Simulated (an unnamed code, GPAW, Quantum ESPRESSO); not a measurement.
# Bands by layer and vacuum level of monolayer VO2, part 6 of 7

How far below the vacuum do the levels of monolayer VO2 lie, and where along the normal do they sit?

unnamed code, Quantum ESPRESSO 7.5 and GPAW 26.7.0; DFT, PBEsol+U, plane-wave PAW, default files, scalar-relativistic (the session's first sound run).

So far, gap on the k-mesh (eV): step 3 (relaxation, PBEsol+U) 0.990; step 4 (layer-resolved bands, DOS and potential, PBEsol+U) 0.985; step 5 (the same cell in Quantum ESPRESSO) 0.935.

### Step 8. Quantum ESPRESSO: bands

Level of this step: DFT, PBEsol+U, plane waves, ultrasoft GBRV pseudopotentials, scalar-relativistic (Quantum ESPRESSO).

The bands are solved at chosen points on the fixed potential, and their plane-wave coefficients give each state's share by layer.

bands.in

```
&control
  calculation = 'bands'
  prefix = 'pes'
  outdir = './tmp'
  pseudo_dir = './pp'
  verbosity = 'high'
/
&system
  ibrav = 0
  nat = 3
  ntyp = 2
  ecutwfc = 40.0
  ecutrho = 200.0
  occupations = 'smearing'
  nbnd = 21
  smearing = 'fd'
  degauss = 0.00147
  nspin = 2
  starting_magnetization(2) = 0.154
/
&electrons
  conv_thr = 1.8e-08
  mixing_beta = 0.3
  electron_maxstep = 120
  mixing_mode = 'local-TF'
  diago_full_acc = .true.
/
ATOMIC_SPECIES
O 15.9990 o_pbesol_v1.2.uspp.F.UPF
V 50.9415 v_pbesol_v1.4.uspp.F.UPF
CELL_PARAMETERS angstrom
 2.943202433 -0.000000000 0.000000000
 1.344997885 2.617903981 0.000000000
 0.000000000 0.000000000 16.931666575
ATOMIC_POSITIONS crystal
O 0.366418986 0.366418986 0.554490087
V 0.690911298 0.690911298 0.500000000
O 0.015403611 0.015403611 0.445509913
K_POINTS crystal
48
 0.50000000 0.00000000 0.00000000 1
 0.45833333 0.00000000 0.00000000 1
 0.41666667 0.00000000 0.00000000 1
 0.37500000 0.00000000 0.00000000 1
 0.33333333 0.00000000 0.00000000 1
 0.29166667 0.00000000 0.00000000 1
 ! [... 40 more points ...]
 0.04545455 -0.04545455 0.00000000 1
 0.02272727 -0.02272727 0.00000000 1
HUBBARD (ortho-atomic)
U V-3d 3.25
```

Run with:

```sh
$ OMP_NUM_THREADS=1 mpirun -n 4 pw.x -nk 4 -in bands.in > bands.out
```

What it wrote:

```text
[banner, memory and clock lines left out]
Program PWSCF v.7.5 starts

          URL

     Atomic positions and unit cell read from directory:
     ./tmp/pes.save/

     G-vector sticks info

     bravais-lattice index     =            0
     lattice parameter (alat)  =       5.5618  a.u.
     unit-cell volume          =     880.3800 (a.u.)^3
     number of atoms/cell      =            3
     number of atomic types    =            2
     number of electrons       =        25.00
     number of Kohn-Sham states=           21
     kinetic-energy cutoff     =      40.0000  Ry
     charge density cutoff     =     200.0000  Ry
     Exchange-correlation= SLA  PW   PSX  PSC
                           (   1   4  10   8   0   0   0)
     Hubbard projectors: ortho-atomic
     Hubbard parameters of DFT+U (Dudarev formulation) in eV:
     U(V-3d) =  3.2500

     Internal variables: lda_plus_u =T, lda_plus_u_kind = 0

     Internal variables: orbital_resolved =F, hub_pot_fix =F, apply_U = F

     celldm(1)=   5.561847  celldm(2)=   0.000000  celldm(3)=   0.000000
     celldm(4)=   0.000000  celldm(5)=   0.000000  celldm(6)=   0.000000

     crystal axes: (cart. coord. in units of alat)
               a(1) = (   1.000000  -0.000000   0.000000 )
               a(2) = (   0.456984   0.889475   0.000000 )
               a(3) = (   0.000000   0.000000   5.752804 )

     reciprocal axes: (cart. coord. in units 2 pi/alat)
               b(1) = (  1.000000 -0.513769  0.000000 )
               b(2) = (  0.000000  1.124259 -0.000000 )
               b(3) = ( -0.000000  0.000000  0.173828 )

     PseudoPot. # 1 for O  read from file:
     ./pp/o_pbesol_v1.2.uspp.F.UPF
     Pseudo is Ultrasoft + core correction, Zval =  6.0
     Generated by new atomic code, or converted to UPF format
     Using radial grid of  737 points,  5 beta functions with:
                l(1) =   0
                l(2) =   0
                l(3) =   1
                l(4) =   1
                l(5) =   2
     Q(r) pseudized with  8 coefficients,  rinner =    0.900   0.900   0.900
                                                       0.900   0.900

     PseudoPot. # 2 for V  read from file:
     ./pp/v_pbesol_v1.4.uspp.F.UPF
     Pseudo is Ultrasoft + core correction, Zval = 13.0
     Generated by new atomic code, or converted to UPF format
     Using radial grid of  853 points,  6 beta functions with:
                l(1) =   0
                l(2) =   0
                l(3) =   1
                l(4) =   1
                l(5) =   2
                l(6) =   2
     Q(r) pseudized with  8 coefficients,  rinner =    1.100   1.100   1.100
                                                       1.100   1.100

     atomic species   valence    mass     pseudopotential
     O                 6.00    15.99900     O ( 1.00)
     V                13.00    50.94150     V ( 1.00)

     Starting magnetic structure
     atomic species   magnetization
     O               0.000
     V               0.154

     No symmetry found

                                    s                        frac. trans.

      isym =  1     identity

 cryst.   s( 1) = (     1          0          0      )
                  (     0          1          0      )
                  (     0          0          1      )

 cart.    s( 1) = (  1.0000000 -0.0000000  0.0000000 )
                  (  0.0000000  1.0000000  0.0000000 )
                  (  0.0000000  0.0000000  1.0000000 )

   Cartesian axes

     site n.     atom                  positions (alat units)
         1        O      tau(   1) = (   0.5338668   0.3259204   3.1898728  )
         2        V      tau(   2) = (   1.0066471   0.6145481   2.8764020  )
         3        O      tau(   3) = (   0.0224428   0.0137011   2.5629312  )

   Crystallographic axes

     site n.     atom                  positions (cryst. coord.)
         1        O      tau(   1) = (  0.3664190  0.3664190  0.5544901  )
         2        V      tau(   2) = (  0.6909113  0.6909113  0.5000000  )
         3        O      tau(   3) = (  0.0154036  0.0154036  0.4455099  )

     number of k points=    48  Fermi-Dirac smearing, width (Ry)=  0.0015
                       cart. coord. in units 2pi/alat
        k(    1) = (   0.5000000  -0.2568845   0.0000000), wk =   0.0208333
        k(    2) = (   0.4583333  -0.2354775   0.0000000), wk =   0.0208333
        k(    3) = (   0.4166667  -0.2140704   0.0000000), wk =   0.0208333
        k(    4) = (   0.3750000  -0.1926634   0.0000000), wk =   0.0208333
        k(    5) = (   0.3333333  -0.1712563   0.0000000), wk =   0.0208333
        k(    6) = (   0.2916667  -0.1498493   0.0000000), wk =   0.0208333
        k(    7) = (   0.2500000  -0.1284422   0.0000000), wk =   0.0208333
        k(    8) = (   0.2083333  -0.1070352   0.0000000), wk =   0.0208333
        k(    9) = (   0.1666667  -0.0856282   0.0000000), wk =   0.0208333
        k(   10) = (   0.1250000  -0.0642211   0.0000000), wk =   0.0208333
        k(   11) = (   0.0833333  -0.0428141   0.0000000), wk =   0.0208333
        k(   12) = (   0.0416667  -0.0214070   0.0000000), wk =   0.0208333
        k(   13) = (   0.0000000   0.0000000   0.0000000), wk =   0.0208333
        k(   14) = (   0.0357143   0.0218032   0.0000000), wk =   0.0208333
        k(   15) = (   0.0714286   0.0436064   0.0000000), wk =   0.0208333
        k(   16) = (   0.1071429   0.0654097   0.0000000), wk =   0.0208333
[...]
cryst. coord.
[...]
k(   41) = (   0.1818182  -0.1818182   0.0000000), wk =   0.0208333
        k(   42) = (   0.1590909  -0.1590909   0.0000000), wk =   0.0208333
        k(   43) = (   0.1363636  -0.1363636   0.0000000), wk =   0.0208333
        k(   44) = (   0.1136364  -0.1136364   0.0000000), wk =   0.0208333
        k(   45) = (   0.0909091  -0.0909091   0.0000000), wk =   0.0208333
        k(   46) = (   0.0681818  -0.0681818   0.0000000), wk =   0.0208333
        k(   47) = (   0.0454546  -0.0454546   0.0000000), wk =   0.0208333
        k(   48) = (   0.0227273  -0.0227273   0.0000000), wk =   0.0208333

     Dense  grid:    42145 G-vectors     FFT dimensions: (  25,  25, 150)

     Smooth grid:    30057 G-vectors     FFT dimensions: (  24,  24, 135)

[...]
Number of occupied Hubbard levels =    3.1789

     Atomic wfc used for Hubbard projectors are orthogonalized

     Starting wfcs are   18 randomized atomic wfcs +    3 random wfcs

     Band Structure Calculation
     Davidson diagonalization with overlap

     Computing kpt #:     1  of    24 on this pool

     Computing kpt #:     2  of    24 on this pool

     Computing kpt #:     3  of    24 on this pool

     Computing kpt #:     4  of    24 on this pool

     Computing kpt #:     5  of    24 on this pool

     Computing kpt #:     6  of    24 on this pool

     Computing kpt #:     7  of    24 on this pool

     Computing kpt #:     8  of    24 on this pool

     Computing kpt #:     9  of    24 on this pool

     Computing kpt #:    10  of    24 on this pool

     Computing kpt #:    11  of    24 on this pool

     Computing kpt #:    12  of    24 on this pool

     Computing kpt #:    13  of    24 on this pool

     Computing kpt #:    14  of    24 on this pool

     Computing kpt #:    15  of    24 on this pool

     Computing kpt #:    16  of    24 on this pool

     Computing kpt #:    17  of    24 on this pool

     Computing kpt #:    18  of    24 on this pool

     Computing kpt #:    19  of    24 on this pool

     Computing kpt #:    20  of    24 on this pool

     Computing kpt #:    21  of    24 on this pool

     Computing kpt #:    22  of    24 on this pool

     Computing kpt #:    23  of    24 on this pool

     Computing kpt #:    24  of    24 on this pool

     ethr =  7.20E-11,  avg # of iterations = 32.9

     End of band structure calculation

 ------ SPIN UP ------------

          k = 0.5000-0.2569 0.0000 (  3770 PWs)   bands (ev):

   -68.8557 -43.0760 -42.7728 -42.5882 -20.8295 -20.4079  -9.2531  -7.6790
    -7.4576  -6.2677  -5.8217  -4.9691  -4.4785  -2.0412  -1.6418   0.5490
[...]
k = 0.4583-0.2355 0.0000 (  3773 PWs)   bands (ev):

   -68.8564 -43.0722 -42.7712 -42.5884 -20.8471 -20.4076  -9.2130  -7.6919
    -7.4889  -6.3132  -5.8416  -4.9581  -4.3810  -2.0283  -1.6403   0.5257
[...]
k = 0.4167-0.2141 0.0000 (  3764 PWs)   bands (ev):

   -68.8582 -43.0613 -42.7663 -42.5888 -20.9031 -20.4013  -9.0999  -7.7396
    -7.5537  -6.4544  -5.8805  -4.8775  -4.1689  -1.9971  -1.6322   0.4627
[...]
k = 0.3750-0.1927 0.0000 (  3770 PWs)   bands (ev):

   -68.8612 -43.0447 -42.7579 -42.5893 -21.0009 -20.3807  -8.9382  -7.8242
    -7.6083  -6.6635  -5.9040  -4.7259  -3.9361  -1.9680  -1.6079   0.3799
[...]
k = 0.3333-0.1713 0.0000 (  3774 PWs)   bands (ev):

   -68.8650 -43.0246 -42.7455 -42.5897 -21.1357 -20.3433  -8.7755  -7.9121
    -7.6492  -6.8688  -5.8906  -4.5610  -3.7301  -1.9603  -1.5619   0.3087
[...]
k = 0.2917-0.1498 0.0000 (  3779 PWs)   bands (ev):

   -68.8695 -43.0036 -42.7287 -42.5899 -21.2954 -20.2924  -8.6702  -7.9945
    -7.6982  -6.9588  -5.8274  -4.4386  -3.5783  -1.9790  -1.5034   0.2865
[...]
k = 0.2500-0.1284 0.0000 (  3790 PWs)   bands (ev):

   -68.8744 -42.9841 -42.7078 -42.5897 -21.4663 -20.2336  -8.6353  -8.0960
    -7.8119  -6.8169  -5.7102  -4.3943  -3.4980  -2.0206  -1.4484   0.3447
[...]
k = 0.2083-0.1070 0.0000 (  3784 PWs)   bands (ev):

   -68.8793 -42.9680 -42.6837 -42.5891 -21.6350 -20.1728  -8.6361  -8.2158
    -7.9729  -6.4862  -5.5428  -4.4368  -3.4970  -2.0840  -1.4054   0.4925
[...]
k = 0.1667-0.0856 0.0000 (  3780 PWs)   bands (ev):

[...]
k = 0.1250-0.0642 0.0000 (  3781 PWs)   bands (ev):

[...]
k = 0.0833-0.0428 0.0000 (  3785 PWs)   bands (ev):

[...]
k = 0.0417-0.0214 0.0000 (  3770 PWs)   bands (ev):

[...]
k = 0.0000 0.0000 0.0000 (  3777 PWs)   bands (ev):

[...]
k = 0.0357 0.0218 0.0000 (  3771 PWs)   bands (ev):

[...]
k = 0.0714 0.0436 0.0000 (  3773 PWs)   bands (ev):

[...]
k = 0.1071 0.0654 0.0000 (  3779 PWs)   bands (ev):

[...]
k = 0.1429 0.0872 0.0000 (  3785 PWs)   bands (ev):

[...]
k = 0.1786 0.1090 0.0000 (  3771 PWs)   bands (ev):

[...]
k = 0.2143 0.1308 0.0000 (  3753 PWs)   bands (ev):

[...]
k = 0.2500 0.1526 0.0000 (  3746 PWs)   bands (ev):

[...]
k = 0.2857 0.1744 0.0000 (  3758 PWs)   bands (ev):

[...]
k = 0.3214 0.1962 0.0000 (  3752 PWs)   bands (ev):

[...]
k = 0.3571 0.2180 0.0000 (  3756 PWs)   bands (ev):

[...]
k = 0.3929 0.2398 0.0000 (  3740 PWs)   bands (ev):

[...]
k = 0.4286 0.2616 0.0000 (  3734 PWs)   bands (ev):

[...]
k = 0.4643 0.2834 0.0000 (  3752 PWs)   bands (ev):

[...]
k = 0.5000 0.3052 0.0000 (  3724 PWs)   bands (ev):

[...]
k = 0.4773-0.7818 0.0000 (  3714 PWs)   bands (ev):

[...]
k = 0.4545-0.7446 0.0000 (  3732 PWs)   bands (ev):

[...]
k = 0.4318-0.7073 0.0000 (  3738 PWs)   bands (ev):

[...]
k = 0.4091-0.6701 0.0000 (  3744 PWs)   bands (ev):

[...]
------ SPIN DOWN ----------

[...]
k = 0.0000 0.0000 0.0000 (  3777 PWs)   bands (ev):

[...]
k = 0.2500 0.1526 0.0000 (  3746 PWs)   bands (ev):

[...]
k = 0.2857 0.1744 0.0000 (  3758 PWs)   bands (ev):

[...]
k = 0.3214 0.1962 0.0000 (  3752 PWs)   bands (ev):

[...]
k = 0.3571 0.2180 0.0000 (  3756 PWs)   bands (ev):

[...]
k = 0.3929 0.2398 0.0000 (  3740 PWs)   bands (ev):

[...]
k = 0.4286 0.2616 0.0000 (  3734 PWs)   bands (ev):

[...]
k = 0.4643 0.2834 0.0000 (  3752 PWs)   bands (ev):

[...]
k = 0.5000 0.3052 0.0000 (  3724 PWs)   bands (ev):

[...]
k = 0.1818-0.2978 0.0000 (  3808 PWs)   bands (ev):

[...]
1.6573   5.2971   5.5163   6.1094   7.2123

          k = 0.1591-0.2606 0.0000 (  3808 PWs)   bands (ev):

[...]
1.7041   4.8022   5.0840   5.6110   6.7808

          k = 0.1364-0.2234 0.0000 (  3788 PWs)   bands (ev):

[...]
1.7784   4.3628   4.7025   5.1687   6.4020

          k = 0.1136-0.1861 0.0000 (  3782 PWs)   bands (ev):

[...]
1.8738   3.9804   4.3725   4.7855   6.0740

          k = 0.0909-0.1489 0.0000 (  3782 PWs)   bands (ev):

   -67.7434 -42.3233 -41.3856 -41.1061 -21.8545 -20.1597  -8.3092  -8.1369
    -7.6654  -5.5105  -5.1709  -4.6190  -1.3722  -0.9292   0.6127   1.3784
     1.9723   3.6588   4.0951   4.4662   5.7959

          k = 0.0682-0.1117 0.0000 (  3793 PWs)   bands (ev):

   -67.7464 -42.3174 -41.3600 -41.1077 -21.9627 -20.1227  -8.2779  -8.1947
    -7.7397  -5.2226  -5.0171  -4.7391  -1.4942  -0.9813   0.5890   1.5732
     2.0544   3.4044   3.8718   4.2152   5.5687

          k = 0.0455-0.0745 0.0000 (  3785 PWs)   bands (ev):

   -67.7487 -42.3131 -41.3401 -41.1091 -22.0438 -20.0947  -8.2415  -8.2413
    -7.8006  -4.9902  -4.9696  -4.7532  -1.5938  -1.0358   0.5560   1.7572
     2.1082   3.2242   3.7047   4.0359   5.3962

          k = 0.0227-0.0372 0.0000 (  3779 PWs)   bands (ev):

   -67.7501 -42.3106 -41.3275 -41.1100 -22.0940 -20.0773  -8.2715  -8.2119
    -7.8402  -5.0526  -4.7940  -4.6882  -1.6598  -1.0793   0.5285   1.8923
     2.1341   3.1198   3.5991   3.9290   5.2864

     XML data file, pseudopotentials, collected wavefunctions

     Hubbard U routines
```

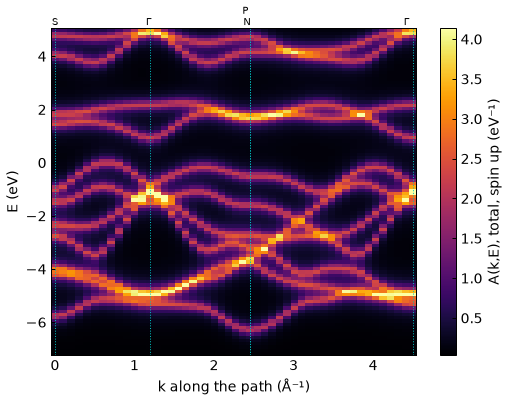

A(k,E), total, spin up over k along the path and E. Zero: valence-band maximum.

Peaks of A(k,E) at the labelled points: for each region the eleven nearest the zero at most, each over 6 % of that point's highest, and the highest may be left out; weight and spread sum the levels within three half widths or 0.3 eV, so near peaks share levels. Peaks of the spectral function, the first 40 of 126 rows:

```csv
point,weight on,E (eV),A (1/eV),weight near the peak,rms spread of levels (eV)
S,total,-3.92,6.501,4,0.124
S,total,-2.74,3.337,4,0.173
S,total,-2.38,5.989,4,0.173
S,total,-1.52,4.367,2,0.042
S,total,-1,2.579,1,0
S,total,1.46,2.544,2,0.2
S,total,1.84,2.684,2,0.2
S,total,2.36,2.726,2,0.192
S,total,2.72,2.629,2,0.192
S,total,3.64,2.595,2,0.203
S,total,4.04,2.66,2,0.203
S,top,-5.56,0.156,0.105,0.115
S,top,-3.94,0.397,0.211,0.093
S,top,-2.76,0.335,0.311,0.172
S,top,-2.46,0.424,0.311,0.172
S,top,-1.52,0.552,0.271,0.042
S,top,1.46,0.098,0.058,0.181
S,top,1.84,0.059,0.058,0.181
S,top,2.34,0.117,0.054,0.094
S,top,4.04,0.082,0.042,0.162
S,top,4.76,0.117,0.056,0.04
S,middle,-3.92,2.223,1.43,0.132
S,middle,-2.74,1.213,1.328,0.177
S,middle,-2.4,1.917,1.328,0.177
S,middle,-1.52,1.488,0.643,0.042
S,middle,-0.98,1.865,0.805,0
S,middle,1.46,1.687,1.444,0.199
S,middle,1.84,2.047,1.444,0.199
S,middle,2.36,1.703,1.448,0.188
S,middle,2.72,2.172,1.448,0.188
S,middle,3.64,2.092,1.579,0.203
S,middle,4.04,2.001,1.579,0.203
Γ,total,-5.26,3.179,3,0.172
Γ,total,-4.88,6.708,5,0.201
Γ,total,-4.38,3.101,3,0.186
Γ,total,-1.52,5.323,6,0.19
Γ,total,-1.16,8.551,7,0.238
Γ,total,0.94,2.334,1,0
Γ,total,1.82,2.702,2,0.182
Γ,total,2.2,3.215,3,0.242
```

Levels are drawn here with a half width of 0.15 eV, so heights of A(k,E) don't compare between steps with other widths.

[end of part 6 of 7]

[Logs are printed without paths, hosts, clocks, repeated set-up lines and the standing remarks that a program may print on its own settings, such as how far it seeks lower states.]

[Hosts, paths, dates, database ids (printed as entryN), source tags and the programs' standing remarks are cut or masked in the printed files.]

[Maps of the electrostatic potential energy from the unnamed code leave out the sawtooth potential of an applied field or a dipole correction, so their vacuum need not be flat; work functions include it.]
